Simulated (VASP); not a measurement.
# ZnCu₂SnS₄: electron bands, by element

ZnCu₂SnS₄ (space group I4̄2m, No. 121); a = 5.397 Å and c = 10.791 Å. Calculated in VASP with the LDA functional (8 × 8 × 8 k-points). The size of the dots shows how much of each state lies on each element, as shares of the weight projected on atoms.

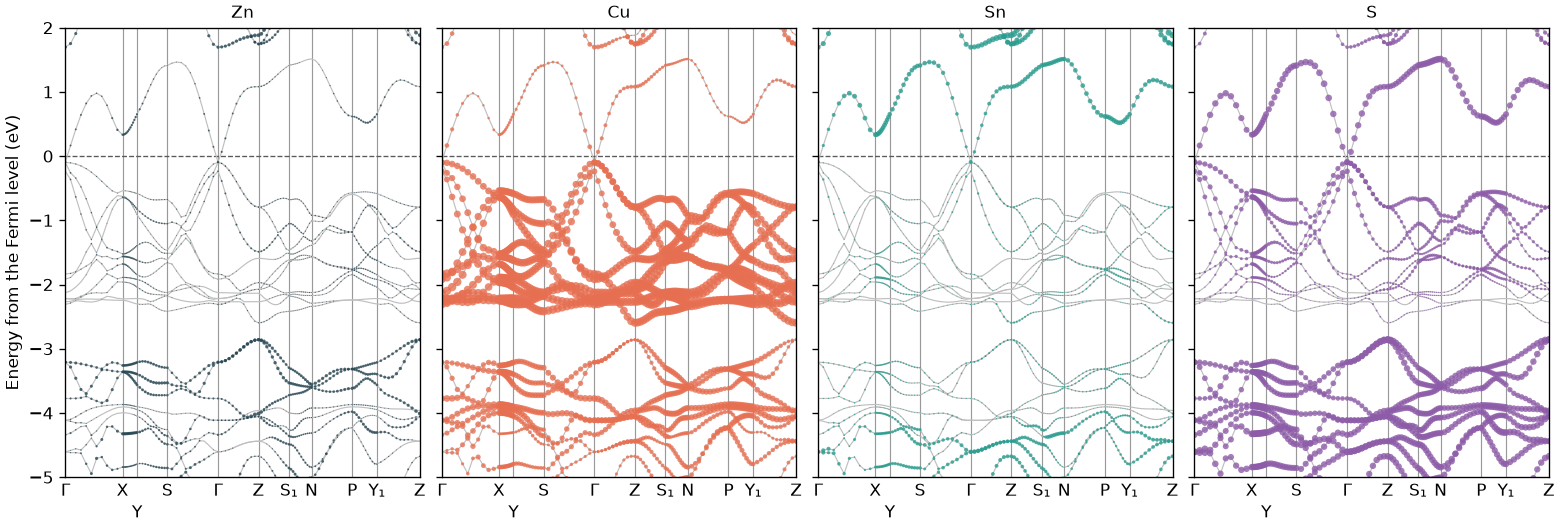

Within 0.3 eV of the Fermi level the states on these lines have 50 % of their weight on Cu, 42 % on S, 5 % on Sn and 3 % on Zn. No spin–orbit coupling is included, which for Sn changes the bands noticeably.

Run time: 5.1 min on 8 MPI ranks of Intel Xeon Platinum 8259CL at 2.50GHz (Skylake/Cascade Lake), shared host (VASP, SCF and bands, LDA, ZnCu2SnS4, 8 atoms, k-mesh 8×8×8, cutoff 400 eV).
